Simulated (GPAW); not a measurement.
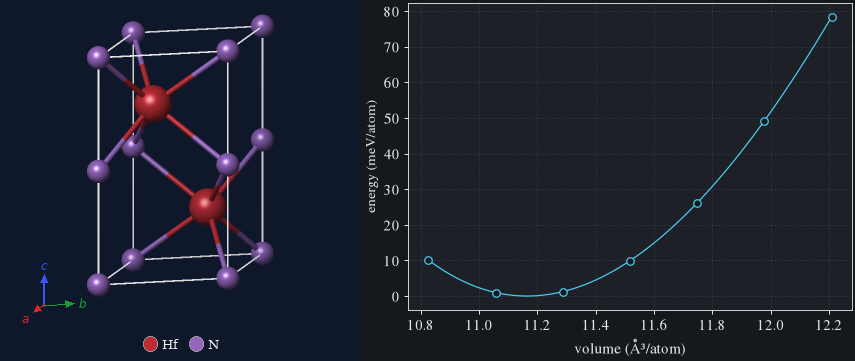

The figure shows the energy against volume for HfN, space group P6_3/mmc (No. 194). The conventional cell is drawn beside the plot.

Cell as given: a = 3.134 Å, b = 3.134 Å, c = 5.417 Å, α = 90.00°, β = 90.00°, γ = 120.00°; 4 atoms.

How it was computed, with GPAW 26.7.0: PAW DFT in plane waves, on a grid or in atomic orbitals, no spin polarisation; energies at scaled volumes of the given cell, shape and fractions fixed, counted from the fit's minimum, third-order Birch-Murnaghan fit. Level: LDA.

- k mesh: 7×7×4
- occupations: Fermi–Dirac
- smearing width: 0.05 eV
- potentials: GPAW PAW data sets (gpaw data 1.2.1)
- wave cutoff: 800 eV
- program settings: basis pw

This calculation gives: equilibrium volume 11.16 Å³/atom and bulk modulus 300 GPa.

Now N is replaced by C on all its sites, which gives HfC in the same structure. How do these quantities change?

The equilibrium volume rises from 11.16 to 11.97 Å³/atom (+7.3 %) and the bulk modulus falls from 300 to 266 GPa (−11 %).

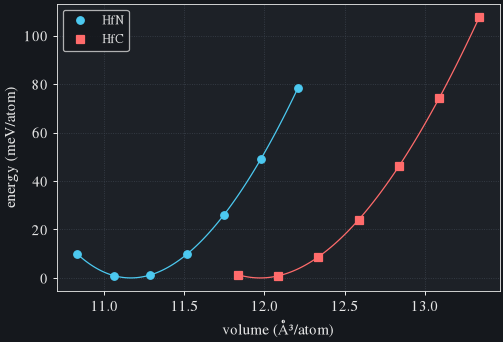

The two results together.

For both, limits of the calculation: shape and atomic fractions are frozen while scaling, which makes layered, chain and framework solids too stiff.

V0 and the bulk modulus come from third-order Birch–Murnaghan fits.

Cost: of two timed runs behind this (LDA equation of state; inputs of 4 atoms), the shorter took 5.1 min of wall time and the longer 5.2 min, on one thread of Arm Neoverse V2. The hosts were shared, so the times are rough.
